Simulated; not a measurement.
# Pd₃B seen along its three axes

Pd₃B in the orthorhombic space group Pnma, with a = 5.449 Å, b = 7.550 Å and c = 4.828 Å. The picture shows the structure after relaxing cell and atoms with PBEsol.

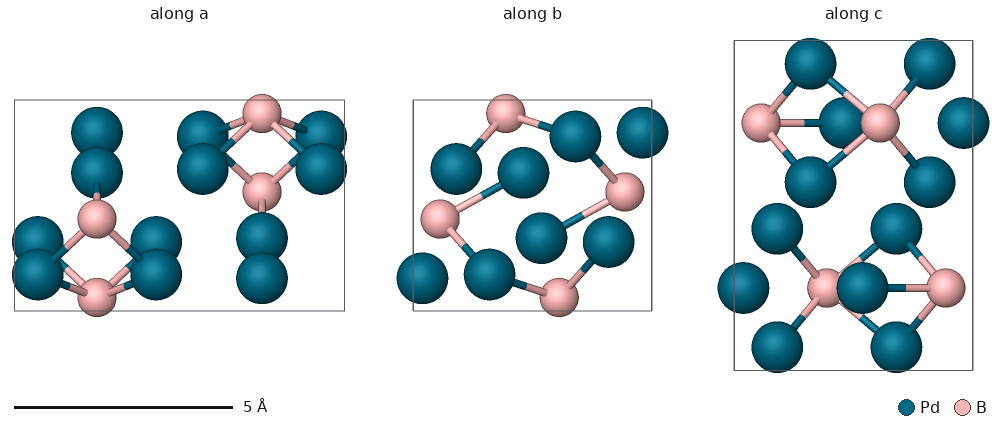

All three outlines are rectangles: b and c (7.55 by 4.83 Å) down a, a and c (5.45 by 4.83 Å) down b and a and b (5.45 by 7.55 Å) down c.

Measured cost: 3.6 min on 8 threads of Arm Neoverse V1, shared host (cell relaxation, PBEsol, BPd3, 16 atoms, k-mesh 8×6×10, cutoff 420 eV).
